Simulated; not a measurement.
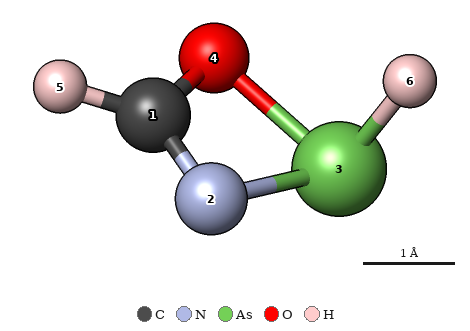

**Figure 1.** The structure (ball-and-stick view, seen at a tilt; atoms are numbered from 1 in the order of the input).

# CH2AsNO: single-point calculation

The run: single-point calculation of CH2AsNO, SMILES C1=N[AsH]O1. Method and program: RKS B97M-V/def2-TZVPP.

The geometry comes from this level: PBE0-D4/def2-TZVP.

### The input
```yaml
crystal:
  periodic: [false, false, false]
  atoms:
    - {symbol: C, position_ang: [0.358461, -0.318768, -0.736950]}
    - {symbol: N, position_ang: [0.206144, 0.946020, -0.611771]}
    - {symbol: As, position_ang: [-1.061861, 0.551873, 0.727434]}
    - {symbol: O, position_ang: [-0.345633, -1.082617, 0.119263]}
    - {symbol: H, position_ang: [0.991561, -0.829301, -1.464405]}
    - {symbol: H, position_ang: [-0.106673, 0.668794, 1.920330]}
basis:
  gaussian: {orbitals: def2-TZVPP}
hamiltonian: {xc: {name: B97M-V}}
output: {orbitals: {seedname: orbitals}}
```

Run on 2 threads of Arm Neoverse V2, 23 GiB of memory available, shared host.

Launch command:
```bash
dft run in.yaml --threads 2 --pin off --events-out ev --progress --plain --max-ram 4352MiB
```

### Output
```
Functional definition: B97M-V
  name "B97M-V"
  cite "Mardirossian & Head-Gordon, J. Chem. Phys. 142, 074111 (2015) doi:10.1063/1.4907719"
  cite "Becke, J. Chem. Phys. 107, 8554 (1997) doi:10.1063/1.475007"
  cite "Vydrov & Van Voorhis, J. Chem. Phys. 133, 244103 (2010) doi:10.1063/1.3521275"
  # Of w^i u^j: cxij and so on, Table III.
  parameter cx00 = 1.000
  parameter cx01 = 1.308
  parameter cx02 = 1.901
  parameter cx10 = 0.416
  parameter cx11 = 3.070
  parameter css00 = 1.000
  parameter css02 = -1.855
  parameter css10 = -5.668
  parameter css32 = -20.497
  parameter css42 = -20.364
  parameter cos00 = 1.000
  parameter cos01 = 1.573
  parameter cos03 = -6.298
  parameter cos10 = 2.535
  parameter cos32 = -6.427
  parameter b = 6.0
  parameter c = 0.01
  gx(w, u) = cx00 + cx01*u + cx02*u^2 + (cx10 + cx11*u)*w
  gss(w, u) = css00 + css02*u^2 + css10*w + (css32*w^3 + css42*w^4)*u^2
  gos(w, u) = cos00 + cos01*u + cos03*u^3 + cos10*w + cos32*w^3*u^2
  exchange = spin_sum(e_x_unif_s*gx(b97_w, b97_u_x))
  correlation = spin_sum(e_c_pw_mod_same_spin*gss(b97_w, b97_u_same))
      + integral(e_c_pw_mod_opposite_spin*gos(b97_w_opposite, b97_u_opposite)) + vv10(b, c)
977 factors; their error is unknown
mean field evaluation 1: about -65427.8273 eV, gradient 6.5e1 eV
mean field evaluation 2: about -65335.4606 eV, gradient 1.7e2 eV
mean field evaluation 4: about -65435.8649 eV, gradient 1.9e1 eV
mean field evaluation 8: about -65436.5922 eV, gradient 2.1e-1 eV
mean field evaluation 16: about -65436.5792 eV, gradient 1.6e-3 eV
mean field -65436.57924013 eV, -2404.7499325683 hartree, gradient 4.5e-5 eV, S^2 0.000000; 0 other end points of the search recorded, 0 dependent functions left out
reference -65436.57928443 eV, -2404.7499341963 hartree; 28, 28 occupied and 141, 141 virtual orbitals, 977 factors
Total energy: -65436.57928443 eV, -2404.7499341963 hartree
```

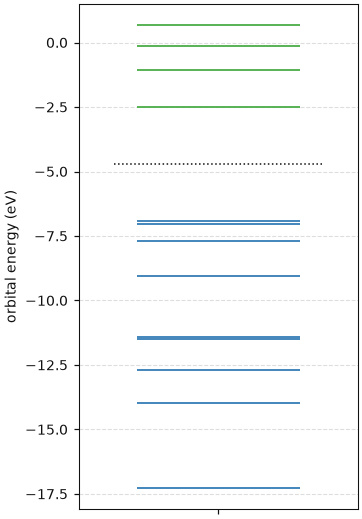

**Figure 2.** Orbital energies near the frontier; the dotted line parts filled from empty levels, and levels within 0.02 eV of each other stand side by side. Highest filled −6.92 eV, lowest empty −2.49 eV, 4.43 eV apart.

### Summary

- outcome: converged
- total energy: −65436.5793 eV
- SCF solution under orbital rotations: stable
- HOMO: −6.92 eV
- LUMO: −2.49 eV
- wall time: 7 s (CPU time 13 s)
- peak memory: 0.24 GiB
